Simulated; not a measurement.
## Run report: NaHg2, single-point calculation

- system: NaHg2 (P6/mmm, 3 atoms in the cell)
- method: DFT, r2SCAN, plane waves, PAW, no spin polarisation

The structure derives from an entry of the Crystallography Open Database.

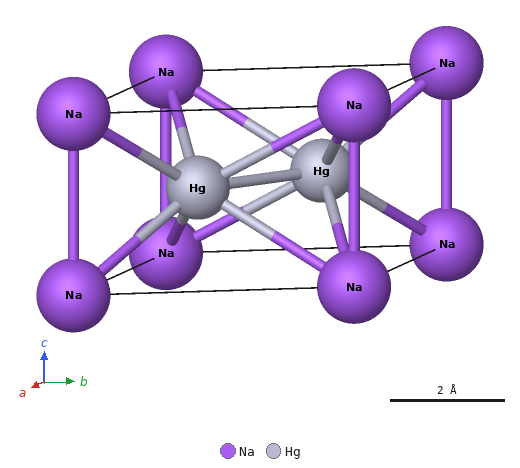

Fig. 1: The structure as given in the input (ball-and-stick view of the cell of the calculation, seen slightly off an axis). An atom can appear more than once, as a periodic image.

## Summary

| quantity | value |
| --- | --- |
| outcome | converged |
| space group (tolerance 0.01 Å) | P6/mmm (191) |
| electrons treated | 49 |
| free energy | −29145.0558 eV |
| Fermi energy | 11.301 eV |
| pressure | 1.21 GPa |
| largest force (length of the vector) | under 0.001 eV/Å |
| hardware | 4 threads of Arm Neoverse V1, 24 GiB of memory available, shared host |
| wall time | 5.2 s (CPU time 17 s) |
| peak memory | 0.58 GiB |

Settings chosen away from the usual ones: scf.mixing.preconditioner = "resta". Spin–orbit coupling is left out, which matters for Hg.

## Input
```yaml
crystal:
  lattice:
    - [5.028998067909, -2.886757231381e-11, 0.0]
    - [-2.51449903393, 4.355240082407, 0.0]
    - [0.0, 0.0, 3.2303992473]
  atoms:
    - { symbol: Na, position: [0.0, 0.0, 0.0] }
    - { symbol: Hg, position: [0.3333333333333, 0.6666666666667, 0.5] }
    - { symbol: Hg, position: [0.6666666666667, 0.3333333333333, 0.5] }
basis:
  ecutwfc: 500
  ecutrho_ratio: 4
kpoints:
  mp_grid: { grid: [8, 8, 10] }
hamiltonian:
  xc: r2scan
scf:
  occupations: { method: gaussian, width: 0.05 }
  mixing: { preconditioner: resta }
output:
  forces: true
  stress: true
```

Command:
```bash
dft run input.yaml --threads 4 --pin off --max-ram 9216MiB --backend cpu --events-out ev --progress --plain --runs-dir out
```

## Log
```
Engine: dft, aarch64-unknown-linux-gnu
Pseudopotentials: kind: paw
Pseudopotential: Na, paw, valence charge 9, recommended cutoff 500 eV (meta_gga), Na.paw
Pseudopotential: Hg, paw, valence charge 20, recommended cutoff 500 eV (meta_gga), Hg.paw
Functional definition: r2SCAN
  parameter k0 = 0.174
  parameter k1 = 0.065
  parameter a1 = 4.9479
  exchange = r2scan_x(k0 = k0, k1 = k1, a1 = a1)
  correlation = r2scan_c
Crystal: 3 atoms, lattice volume = 70.754 Å³
Basis set: ecut = 500 eV, 1769 PW (Γ), exchange–correlation on 160×160×96 points (64 copies of the dense FFT grid, shifted against one another)
Bands: 29, of which v1, the nominal top of the filled ones, is band 25 counted from 1 (24 counted from 0)
Symmetry: 24 space group operations
Space group: P6/mmm (ITA 191), of the structure as read, at distance tolerance 4.1e-5 Å
k-points: 60 of 640
Non-local potential: Na, projectors of the file, l = 0: 3, l = 1: 2, l = 2: 1
Non-local potential: Hg, projectors of the file, l = 0: 3, l = 1: 2, l = 2: 2, l = 3: 1
PAW form: soft (Blöchl's): semilocal exchange-correlation on the pseudo side does not see the compensation charge
PAW frozen core: Na, regenerated for the run's functional (the file was generated under x = pbe(κ = 0.804, μ = 0.2195149727645171), c = pbe(β = 0.06672455060314922))
PAW frozen core: Hg, regenerated for the run's functional (the file was generated under x = pbe(κ = 0.804, μ = 0.2195149727645171), c = pbe(β = 0.06672455060314922))
PAW one-centre angular grid: Na, 302 points (default); XC on 339 of its mesh's 2595 points in the sphere
PAW one-centre angular grid: Hg, 590 points (default); XC on 160 Gauss nodes
Initial density: superposition of atomic densities (neutral atoms: chi_scale 0, normalization atom), corrected by the library's trained network
Initial wavefunctions: pseudopotential atomic-orbital guess
Functional: x = r2scan, c = r2scan; τ floored in thin density (d = 2e-4 eV/Å³)
SCF iter   1: F=—  HF=-29145.054821 eV  |F-HF|=—  |Δ(HF+E_count)|=         —  Δρ=7.68e-3  dr2=3.82e-2  dr2_τ=7.21e-3  ethr=1.77e-3  ⟨swp⟩=6.1  Hψ=6568  notcnv=0
preconditioner: resta → none: no Penn estimate of ε∞ (the spectrum reads as a metal's), so the residual is mixed unfiltered; type scf.mixing.eps_inf to filter at a value of your own  [metal: Δε(μ)=0.034 eV  Ē_g=11.230 eV  σ=0.050 eV  W_gap=0.37  ℏωp=22.1 eV]
SCF iter   2: F=—  HF=-29145.055769 eV  |F-HF|=—  |Δ(HF+E_count)|=   9.48e-4  Δρ=3.12e-3  dr2=2.89e-3  dr2_τ=1.75e-3  ethr=7.80e-5  ⟨swp⟩=2.0  Hψ=3448  notcnv=0  defer=26
SCF iter   3: F=—  HF=-29145.055685 eV  |F-HF|=—  |Δ(HF+E_count)|=   8.43e-5  Δρ=1.18e-3  dr2=4.23e-4  dr2_τ=5.45e-5  ethr=5.90e-6  ⟨swp⟩=2.2  Hψ=2784  notcnv=0  defer=26
SCF iter   4: F=—  HF=-29145.055775 eV  |F-HF|=—  |Δ(HF+E_count)|=   9.00e-5  Δρ=5.82e-4  dr2=7.81e-5  dr2_τ=1.57e-5  ethr=8.63e-7  ⟨swp⟩=2.2  Hψ=2459  notcnv=0  defer=26
SCF iter   5: F=—  HF=-29145.055790 eV  |F-HF|=—  |Δ(HF+E_count)|=   1.55e-5  Δρ=1.48e-4  dr2=4.84e-6  dr2_τ=1.31e-6  ethr=1.59e-7  ⟨swp⟩=2.0  Hψ=2693  notcnv=0  defer=26
SCF iter   6: F=-29145.055793 eV  HF=-29145.055793 eV  |F-HF|=5.24e-8  |Δ(HF+E_count)|=   2.72e-6  Δρ=1.76e-5  dr2=7.83e-8  dr2_τ=1.92e-8  ethr=2.04e-10  ⟨swp⟩=3.3  Hψ=7641  notcnv=0
SCF 1 converged in 6 iterations: F = -29145.055793 eV  dr2 = 7.83e-8
  greatest PAW one-centre occupation: 1.001 electrons in one spin orbital (limit 2), on the Hg atom at site 2 (counted from 0), in its partial waves of l = 0
SCF converged after 6 iterations
Free energy (F): -29145.055793 eV
Harris-Foulkes:  -29145.055793 eV  (|F-HF|=5.24e-8)
Internal energy: -29145.054114 eV  (E = F + TS)
E sigma→0 (E₀):  -29145.054953 eV
Entropy (-TS):   -0.001679 eV (-0.560 meV/atom)
Fermi energy:    11.300872 eV
--- Per-component energies (eV) ---
  E_band       = -1136.659469
  E_kinetic    = 1330.820092
  E_local      = -6894.841130  (includes V_loc(G=0)·N_el)
  E_nonlocal   = 261.284626
  E_hartree    = 2866.082853
  E_xc         = -454.738822
  E_vxc        = -637.884969  (∫ρ·V_xc dr)
  E_paw        = -20209.910273  (= ΣΔE_a)
  E_vpaw       = -973.948821  (= ΣTr[D̂ρ^β])
  E_aug_tail   = 0.000758  (compensation charges beyond the density's cutoff)
  E_vtau       = 45.749613  (kinetic-family band-sum trace: ∫τ·v_τ [+ j·A + Jᵃ·Aᵃ] dr)
  E_ewald      = -6043.428094
  E_core_change = -0.324123  (= ΣΔE_core)
  E_smearing   = -0.001679  (= −TS)
  E_closure    = -0.000000  (closes the sum)
  Σ components = -29145.055793   (vs F -29145.055793, Δ=0.00e0)
--- Forces (eV/Å), atoms counted from 1 ---
  atom   1  Na    -0.00000000     0.00000000     0.00000000
  atom   2  Hg     0.00000000     0.00000000     0.00000000
  atom   3  Hg     0.00000000    -0.00000000    -0.00000000
  max |Σ_I F_I| component: 1.85e-17 eV/Å
--- Stress (GPa, compression-positive) ---
        1.419355      -0.000000       0.000000
       -0.000000       1.419355       0.000000
        0.000000       0.000000       0.779828
  P = ⅓ Tr σ = 1.2062 GPa (12.062 kbar)
```
